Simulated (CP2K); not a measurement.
# AM1 run of SO2F2 (sulfuryl fluoride)

What is the vertical electron affinity of SO2F2 (sulfuryl fluoride) at AM1? 

Program for the calculation: CP2K 2026.2.

7 further runs of the same task are left out: 4 that didn't finish, 3 set aside as unsound or not needed.

**What was measured.**

NIST CCCBDB quotes, for the gas: dipole moment 1.12 D.

The runs below are set against these values where they give the same quantity.

### 1 The molecule

SO2F2 has 5 atoms, charge 0, and is taken as a singlet. As SMILES, `O=S(=O)(F)F`. Geometry: relaxed at PBE0-D4/def2-TZVP.

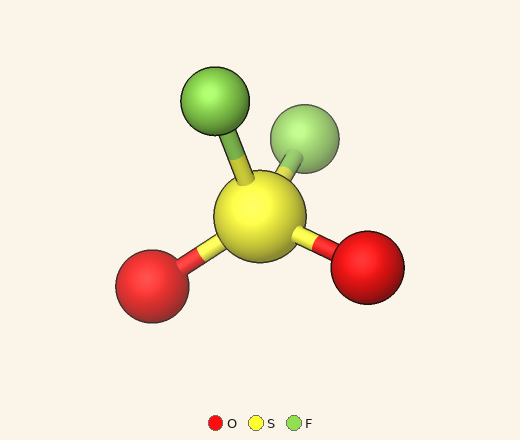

The structure, seen from a chosen angle (oxygen red, sulfur yellow, fluorine green).

### 2 The energy at AM1

Contents of run.inp:

```
&GLOBAL
    PROJECT_NAME run
    RUN_TYPE ENERGY
    PRINT_LEVEL MEDIUM
&END GLOBAL
&FORCE_EVAL
    METHOD QS
    &DFT
        CHARGE 0
        MULTIPLICITY 1
        &QS
            METHOD AM1
            EPS_DEFAULT 1.0E-10
            &SE
                &COULOMB
                    CUTOFF [angstrom] 50
                    RC_RANGE [angstrom] 0
                &END COULOMB
                &EXCHANGE
                    CUTOFF [angstrom] 50
                    RC_RANGE [angstrom] 0
                &END EXCHANGE
            &END SE
        &END QS
        # isolated system
        &POISSON
            PERIODIC NONE
            POISSON_SOLVER ANALYTIC
        &END POISSON
        &SCF
            SCF_GUESS ATOMIC
            EPS_SCF 1.0E-07
            MAX_SCF 50
            &OT ON
                MINIMIZER CG
                PRECONDITIONER FULL_ALL
            &END OT
            &OUTER_SCF
                EPS_SCF 1.0E-07
                MAX_SCF 10
            &END OUTER_SCF
        &END SCF
        &PRINT
            &MOMENTS
                PERIODIC F
                REFERENCE COM
                MAX_MOMENT 1
            &END MOMENTS
            &MO_CUBES
                NLUMO 1
                NHOMO -1
                WRITE_CUBE F
            &END MO_CUBES
            &HIRSHFELD OFF
            &END HIRSHFELD
        &END PRINT
    &END DFT
    # atoms, cell and kinds
    &SUBSYS
        &CELL
            ABC [angstrom] 10.3 10.2 10.3
            PERIODIC NONE
        &END CELL
        &COORD
            UNIT bohr
            O     -0.7335917    -0.2855376     2.6866236
            S      0.1339816    -0.1831145     0.1812247
            O      2.1346346    -1.6293219    -0.7912283
            F     -2.1559885    -0.5056907    -1.5824567
            F      0.6209640     2.6036647    -0.4939744
        &END COORD
        &TOPOLOGY
            &CENTER_COORDINATES
            &END CENTER_COORDINATES
        &END TOPOLOGY
    &END SUBSYS
&END FORCE_EVAL
```

The run is started by

```bash
$ OMP_NUM_THREADS=1 cp2k.psmp -i run.inp > run.out 2>&1
```

The program printed (excerpt; [...] marks lines left out):

```text
CP2K| version string:                                       CP2K version 2026.2
[...]
 GLOBAL| Method name                                                        CP2K
[...]
 GLOBAL| Run type                                                         ENERGY
[...]
                             - Atoms:                                          5
[...]
                             - Spherical basis functions:                     20
[...]
 Number of electrons:                                                         32
[...]
     1 OT CG       0.15E+00    0.0     0.35775538       -62.2289559857 -6.22E+01
[...]
     7 OT CG       0.42E+00    0.0     0.00000009       -66.3901935011 -4.83E-12
  *** SCF run converged in     7 steps ***
  Core-core repulsion energy [eV]:                           2709.86264182241030
  Core Hamiltonian energy [eV]:                             -3082.03070503815434
  Two-electron integral energy [eV]:                        -2868.80195290998108
  Electronic energy [eV]:                                   -4516.43168149314533
  Total energy [eV]:                                        -1806.56903967073504
  Atomic reference energy [eV]:                              1798.19551598125690
  Heat of formation [kcal/mol]:                              -193.09805886186965
[...]
 SE_DIPOLE| Moment [Debye]          0.49813265      -0.68076935       0.67439479
 SE_DIPOLE| Derivative [a.u.]       0.00000000       0.00000000       0.00000000
 *** WARNING in qs_scf_post_se.F:140 :: Printing of MO cube files not ***
 *** implemented for Semi-Empirical method.                           ***
 ENERGY| Total FORCE_EVAL ( QS ) energy [hartree]            -66.390193501146072
[...]
```

It took 0.81 s on 1 thread of Arm Neoverse V1, shared host.

### 3 The doublet anion

Contents of gas.inp:

```
&GLOBAL
    PROJECT_NAME gas
    RUN_TYPE ENERGY
    PRINT_LEVEL MEDIUM
&END GLOBAL

&FORCE_EVAL
    METHOD Quickstep
    &DFT
        CHARGE -1
        MULTIPLICITY 2
        UKS T
        &QS
            METHOD AM1
            EPS_DEFAULT 1.0E-10
            &SE
                &COULOMB
                    CUTOFF [angstrom] 50
                    RC_RANGE [angstrom] 0
                &END COULOMB
                &EXCHANGE
                    CUTOFF [angstrom] 50
                    RC_RANGE [angstrom] 0
                &END EXCHANGE
            &END SE
        &END QS
        ! isolated system
        &POISSON
            PERIODIC NONE
            POISSON_SOLVER ANALYTIC
        &END POISSON
        &SCF
            SCF_GUESS ATOMIC
            EPS_SCF 1.0E-07
            MAX_SCF 50
            &OT ON
                MINIMIZER CG
                PRECONDITIONER FULL_ALL
            &END OT
            &OUTER_SCF
                EPS_SCF 1.0E-07
                MAX_SCF 10
            &END OUTER_SCF
        &END SCF
        &PRINT
            &MOMENTS
                PERIODIC F
                REFERENCE COM
                MAX_MOMENT 1
            &END MOMENTS
            &MO_CUBES
                NLUMO 1
                NHOMO -1
                WRITE_CUBE F
            &END MO_CUBES
            &HIRSHFELD OFF
            &END HIRSHFELD
        &END PRINT
    &END DFT
    &SUBSYS
        &CELL
            ABC [angstrom] 10.3 10.2 10.3
            PERIODIC NONE
        &END CELL
        &COORD
            UNIT bohr
            O     -0.7335917    -0.2855376     2.6866236
            S      0.1339816    -0.1831145     0.1812247
            O      2.1346346    -1.6293219    -0.7912283
            F     -2.1559885    -0.5056907    -1.5824567
            F      0.6209640     2.6036647    -0.4939744
        &END COORD
        &TOPOLOGY
            &CENTER_COORDINATES
            &END CENTER_COORDINATES
        &END TOPOLOGY
    &END SUBSYS
&END FORCE_EVAL
```

The run is started by

```bash
$ OMP_NUM_THREADS=1 cp2k.psmp -i gas.inp > gas.out 2>&1
```

The program printed (excerpt; [...] marks lines left out):

```text
CP2K| version string:                                       CP2K version 2026.2
[...]
 GLOBAL| Method name                                                        CP2K
[...]
 GLOBAL| Run type                                                         ENERGY
[...]
                             - Atoms:                                          5
[...]
                             - Spherical basis functions:                     20
[...]
 Number of electrons:                                                         17
[...]
     1 OT CG       0.15E+00    0.0     0.14638847       -62.7941335980 -6.28E+01
[...]
    13 OT CG       0.13E+01    0.0     0.00000007       -66.4485813582 -6.51E-12
  *** SCF run converged in    13 steps ***
  Core-core repulsion energy [eV]:                           2709.86264182241030
  Core Hamiltonian energy [eV]:                             -3149.33390962413932
  Two-electron integral energy [eV]:                        -2737.37317251908689
  Electronic energy [eV]:                                   -4518.02049588368300
  Total energy [eV]:                                        -1808.15785406127293
  Atomic reference energy [eV]:                              1798.19551598125690
  Heat of formation [kcal/mol]:                              -229.73699201377582
[...]
 SE_DIPOLE| Moment [Debye]          0.77981063      -1.06553337       1.05518491
 SE_DIPOLE| Derivative [a.u.]       0.00000000       0.00000000       0.00000000
 *** WARNING in qs_scf_post_se.F:140 :: Printing of MO cube files not ***
 *** implemented for Semi-Empirical method.                           ***
 ENERGY| Total FORCE_EVAL ( QS ) energy [hartree]            -66.448581358188306
[...]
```

It took 1.5 s on 1 thread of Arm Neoverse V1, shared host.

### 4 What came out

At AM1:

| quantity | value |
| --- | --- |
| singlet SO2F2: total energy | -66.39019 Eh |
| singlet SO2F2: dipole moment | 1.08 D |
| singlet SO2F2: heat of formation | -193.1 kcal/mol |
| doublet anion: total energy | -66.44858 Eh |
| doublet anion: heat of formation | -229.7 kcal/mol |
| vertical electron affinity (to the doublet anion) | 1.589 eV |

**Reading.** At fixed nuclei the extra electron is bound by 1.59 eV (153 kJ/mol). A minimal valence basis can't be trusted even for the sign of an electron affinity. The measured dipole moment is 1.12 D (NIST CCCBDB); the computed value is 0.04 D (4 %) too low.
